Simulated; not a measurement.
Run report: Na₂Te, single-point calculation

System: Na₂Te (Fm-3m, 3 atoms in the cell).
Method: DFT PBE, scalar-relativistic, plane waves, PAW, spin-polarised.

The structure derives from an entry of the Crystallography Open Database. It belongs to a series of runs on one base structure; here: input drawn at random.

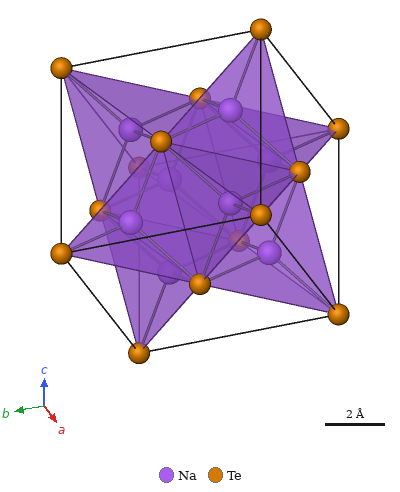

Figure 1. The structure as given in the input (polyhedral view of the cell 4 times as large as that of the calculation, set on its symmetry axes, seen at an oblique angle; polyhedra are completed across the faces of the cell).

### Input
```yaml
crystal:
  lattice:
    - [0.0, 3.657, 3.657]
    - [3.657, 0.0, 3.657]
    - [3.657, 3.657, 0.0]
  atoms:
    - { symbol: Na, position: [0.25, 0.25, 0.25] }
    - { symbol: Na, position: [0.75, 0.75, 0.75] }
    - { symbol: Te, position: [0.0, 0.0, 0.0] }
basis:
  ecutwfc: 420
  ecutrho_ratio: 4
kpoints:
  mp_grid: { grid: [4, 4, 4] }
hamiltonian:
  xc: pbe
scf:
  occupations: { method: gaussian, width: 0.1 }
  max_iter: 20
output:
  forces: true
  stress: true
  eigenvalues: true
magnetization:
  spin_polarized: true
```

Run on 1 thread of an x86-64 CPU, shared host.

Command:
```bash
dft run input.yaml --threads 1 --pin off --max-ram 1331MiB --backend cpu --events-out ev --progress --plain --runs-dir out
```

### Output
```
Engine: dft, x86_64-unknown-linux-gnu
Pseudopotentials: kind: paw
Pseudopotential: Na, paw, valence charge 9, recommended cutoff 420 eV (normal), Na.paw
Pseudopotential: Te, paw, valence charge 16, recommended cutoff 420 eV (normal), Te.paw
Functional definition: PBE
  parameter kappa = 0.804
  parameter beta = 0.06672455060314922
  exchange = pbe_x(kappa = kappa, mu = beta*pi^2/3)
  correlation = pbe_c(beta = beta)
Crystal: 3 atoms, lattice volume = 97.815 Å³
Basis set: ecut = 420 eV, 1917 PW (Γ), exchange–correlation on 72×72×72 points (8 copies of the dense FFT grid, shifted against one another)
Bands: 21, of which v1, the nominal top of the filled ones, is band 17 counted from 1 (16 counted from 0)
Symmetry: 48 space group operations
Space group: Fm-3m (ITA 225), of the structure as read, at distance tolerance 4.6e-5 Å
k-points: 8 of 64
Non-local potential: Na, projectors of the file, l = 0: 3, l = 1: 2, l = 2: 1
Non-local potential: Te, projectors of the file, l = 0: 2, l = 1: 2, l = 2: 2, l = 3: 2
PAW form: soft (Blöchl's): semilocal exchange-correlation on the pseudo side does not see the compensation charge
PAW one-centre angular grid: Na, 110 points (default); XC on 64 Gauss nodes
PAW one-centre angular grid: Te, 590 points (default); XC on 64 Gauss nodes
Initial density: superposition of atomic densities (chi_scale 0.1, normalization cell, long waves kept (reshape's long-wave potential 0.00 eV rms))
Initial wavefunctions: pseudopotential atomic-orbital guess
Functional: x = pbe(κ = 0.804, μ = 0.2195149727645171), c = pbe(β = 0.06672455060314922)
SCF iter   1: F=—  HF=-9956.212867 eV  |F-HF|=—  |Δ(HF+E_count)|=         —  Δρ=1.98e-2 (↑1.98e-2 ↓1.98e-2)  dr2=1.43e0  dr2_m=0.00e0  M=0.000 μB ∫|m|=0.000 μB  β_m=0.30  ethr=3.10e-3  ⟨swp⟩=5.9  Hψ=821  notcnv=0
preconditioner: auto → none  [insulator: Δε(μ)=1.465 eV  Ē_g=7.605 eV  σ=0.100 eV  W_gap=1.00  n_scr=14 (ndim 8)  ℏωp=10.6 eV  f_vac=0.044  D(μ)=0.00/eV (n_scr^D=0)  ε∞_Penn≈2.9]
SCF iter   2: F=—  HF=-9955.413483 eV  |F-HF|=—  |Δ(HF+E_count)|=   7.99e-1  Δρ=1.00e-2 (↑9.82e-3 ↓1.00e-2)  dr2=3.42e-1  dr2_m=1.51e-3  M=0.202 μB ∫|m|=0.202 μB  ethr=3.10e-3  ⟨swp⟩=4.0  Hψ=405  notcnv=0
Mixer restart at iter 2: flushing history
SCF iter   3: F=—  HF=-9955.692595 eV  |F-HF|=—  |Δ(HF+E_count)|=         —  Δρ=1.00e-2 (↑1.00e-2 ↓9.94e-3)  dr2=3.37e-1  dr2_m=1.54e-3  M=0.000 μB ∫|m|=0.009 μB  β_m=0.30  ethr=1.01e-3  ⟨swp⟩=2.9  Hψ=680  notcnv=0
Mixer restart at iter 3: flushing history
SCF iter   4: F=—  HF=-9955.615699 eV  |F-HF|=—  |Δ(HF+E_count)|=         —  Δρ=5.56e-3 (↑5.56e-3 ↓5.56e-3)  dr2=1.17e-1  dr2_m=0.00e0  M=0.000 μB ∫|m|=0.000 μB  β_m=0.30  ethr=9.91e-4  ⟨swp⟩=6.0  Hψ=545  notcnv=0
SCF iter   5: F=—  HF=-9955.601073 eV  |F-HF|=—  |Δ(HF+E_count)|=   1.46e-2  Δρ=3.40e-3 (↑3.40e-3 ↓3.40e-3)  dr2=4.80e-2  dr2_m=0.00e0  M=0.000 μB ∫|m|=0.000 μB  β_m=0.57  ethr=3.43e-4  ⟨swp⟩=1.0  Hψ=232  notcnv=0
SCF iter   6: F=—  HF=-9955.600989 eV  |F-HF|=—  |Δ(HF+E_count)|=   8.42e-5  Δρ=4.94e-4 (↑4.94e-4 ↓4.94e-4)  dr2=1.11e-3  dr2_m=0.00e0  M=0.000 μB ∫|m|=0.000 μB  β_m=0.58  ethr=1.41e-4  ⟨swp⟩=2.1  Hψ=237  notcnv=0
SCF iter   7: F=—  HF=-9955.601469 eV  |F-HF|=—  |Δ(HF+E_count)|=   4.80e-4  Δρ=9.38e-5 (↑9.38e-5 ↓9.38e-5)  dr2=5.22e-5  dr2_m=0.00e0  M=0.000 μB ∫|m|=0.000 μB  β_m=0.58  ethr=3.27e-6  ⟨swp⟩=2.1  Hψ=288  notcnv=0
SCF iter   8: F=—  HF=-9955.601562 eV  |F-HF|=—  |Δ(HF+E_count)|=   9.33e-5  Δρ=3.97e-5 (↑3.97e-5 ↓3.97e-5)  dr2=4.68e-6  dr2_m=0.00e0  M=0.000 μB ∫|m|=0.000 μB  β_m=0.78  ethr=1.53e-7  ⟨swp⟩=2.0  Hψ=200  notcnv=0
iter 9 met the thresholds in force, and the SCF goes on: an eigenvalue changes by 0.62 meV, over its tolerance of 0.50 meV (output.eigenvalues, Limitations)
SCF iter   9: F=-9955.601572 eV  HF=-9955.601572 eV  |F-HF|=2.66e-8  |Δ(HF+E_count)|=   9.94e-6  Δρ=2.84e-6 (↑2.84e-6 ↓2.84e-6)  dr2=3.75e-8  dr2_m=0.00e0  M=0.000 μB ∫|m|=0.000 μB  β_m=0.82  ethr=2.94e-10  ⟨swp⟩=5.5  Hψ=840  notcnv=0
SCF iter  10: F=-9955.601572 eV  HF=-9955.601572 eV  |F-HF|=2.21e-9  |Δ(HF+E_count)|=   4.53e-8  Δρ=3.97e-7 (↑3.97e-7 ↓3.97e-7)  dr2=6.15e-10  dr2_m=0.00e0  M=0.000 μB ∫|m|=0.000 μB  ethr=1.10e-10  ⟨swp⟩=2.4  Hψ=530  notcnv=0
SCF 1 converged in 10 iterations: F = -9955.601572 eV  dr2 = 6.15e-10
  greatest PAW one-centre occupation: 0.999 electrons in one spin orbital (limit 2), on the Na atom at site 1 (counted from 0), in its partial waves of l = 0
```

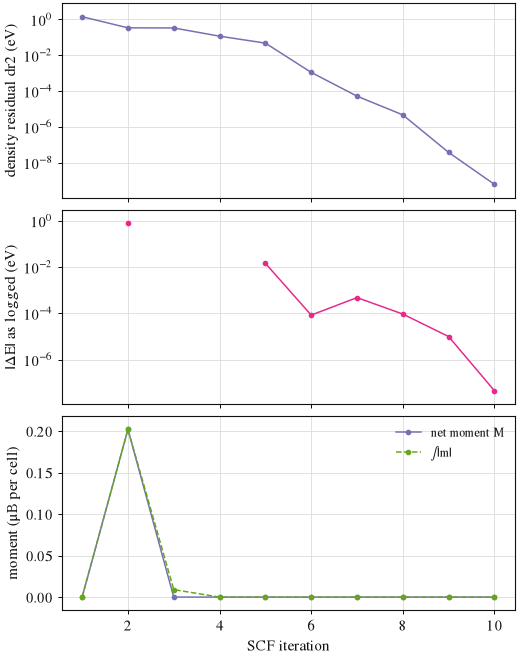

Figure 2. Convergence of the self-consistent field: density residual dr2, size of the energy change and magnetic moment against the SCF iteration. The residual falls at every step. The net moment starts and ends at 0.0 μB per cell, and ∫|m| falls to zero.

```
SCF converged after 10 iterations
an eigenvalue changed by more than its tolerance at an iteration that met the thresholds in force, so the SCF went on 1 time: the last check found none over its tolerance
Magnetization: 0.0000 μB (17.0000 up, 17.0000 down)
Absolute magnetization: 0.0000 μB (∫|ρ↑−ρ↓|)
Spin contamination: 0.0000 ħ² per cell (⟨S²⟩ above its minimum at these occupations)
Per-site moments (μB) at R_I (Å): [(0.0, 1.3064101469263731), (0.0, 1.3064101469263731), (0.0, 1.3064101469263731)]
Free energy (F): -9955.601572 eV
Harris-Foulkes:  -9955.601572 eV  (|F-HF|=2.21e-9)
Internal energy: -9955.601572 eV  (E = F + TS)
E sigma→0 (E₀):  -9955.601572 eV
Fermi energy:    3.773578 eV
--- Per-component energies (eV) ---
  E_band       = -755.442317
  E_kinetic    = 422.712973
  E_local      = -4350.560724  (includes V_loc(G=0)·N_el)
  E_nonlocal   = -79.414811
  E_hartree    = 1958.997635
  E_xc         = -202.886347
  E_vxc        = -205.196064  (∫ρ·V_xc dr)
  E_paw        = -5189.410268  (= ΣΔE_a)
  E_vpaw       = -460.978324  (= ΣTr[D̂ρ^β])
  E_aug_tail   = -0.000201  (compensation charges beyond the density's cutoff)
  E_ewald      = -2515.039828
  E_smearing   = -0.000000  (= −TS)
  E_closure    = -0.000000  (closes the sum)
  Σ components = -9955.601572   (vs F -9955.601572, Δ=0.00e0)
--- Forces (eV/Å), atoms counted from 1 ---
  atom   1  Na     0.00000000    -0.00000000    -0.00000000
  atom   2  Na     0.00000000     0.00000000    -0.00000000
  atom   3  Te    -0.00000000     0.00000000     0.00000000
  max |Σ_I F_I| component: 3.70e-17 eV/Å
--- Stress (GPa, compression-positive) ---
        0.161097      -0.000000       0.000000
       -0.000000       0.161097      -0.000000
       -0.000000      -0.000000       0.161097
  P = ⅓ Tr σ = 0.1611 GPa (1.611 kbar)
--- Band table (eV; the first three rows and the last of 16) ---
  k-point 0 ↑: bands = ["-48.3411", "-48.3386", "-31.8412", "-31.8412", "-31.8412", "-31.8352", "-31.8352", "-20.2692", "-20.2692", "-20.2692", "-20.2509", "-20.2509", "-20.2509", "-6.4036", "2.7478", "2.7478", "2.7478", "4.7941", "8.4584", "8.4584", "8.4584"]
  k-point 1 ↑: bands = ["-48.3407", "-48.3389", "-31.8412", "-31.8412", "-31.8411", "-31.8352", "-31.8352", "-20.2674", "-20.2666", "-20.2666", "-20.2544", "-20.2537", "-20.2537", "-6.2964", "1.6446", "2.6468", "2.6468", "5.9436", "8.2803", "8.5733", "8.5733"]
  k-point 2 ↑: bands = ["-48.3398", "-48.3398", "-31.8411", "-31.8411", "-31.8411", "-31.8352", "-31.8352", "-20.2625", "-20.2609", "-20.2607", "-20.2607", "-20.2598", "-20.2598", "-6.1821", "0.9647", "2.5550", "2.5550", "6.1959", "8.2112", "8.2112", "8.7602"]
  k-point 7 ↓: bands = ["-48.3398", "-48.3398", "-31.8411", "-31.8411", "-31.8410", "-31.8353", "-31.8352", "-20.2757", "-20.2742", "-20.2606", "-20.2606", "-20.2474", "-20.2474", "-6.1092", "1.5506", "1.5506", "2.0359", "6.8757", "8.4146", "8.4146", "8.4392"]
```

### Results in brief

```csv
quantity,value
outcome,converged
space group (tolerance 0.01 Å),Fm-3m (225)
electrons treated,34
free energy,−9955.6016 eV
Fermi energy,3.774 eV
gap on the k-point mesh,2.05 eV
net moment of the cell,0.00 μB
integrated absolute moment,0.00 μB
pressure,0.16 GPa
largest force (length of the vector),under 0.001 eV/Å
wall time,3.2 s
peak memory,0.35 GiB
```

The program warns: spin is on but no starting moments are given.
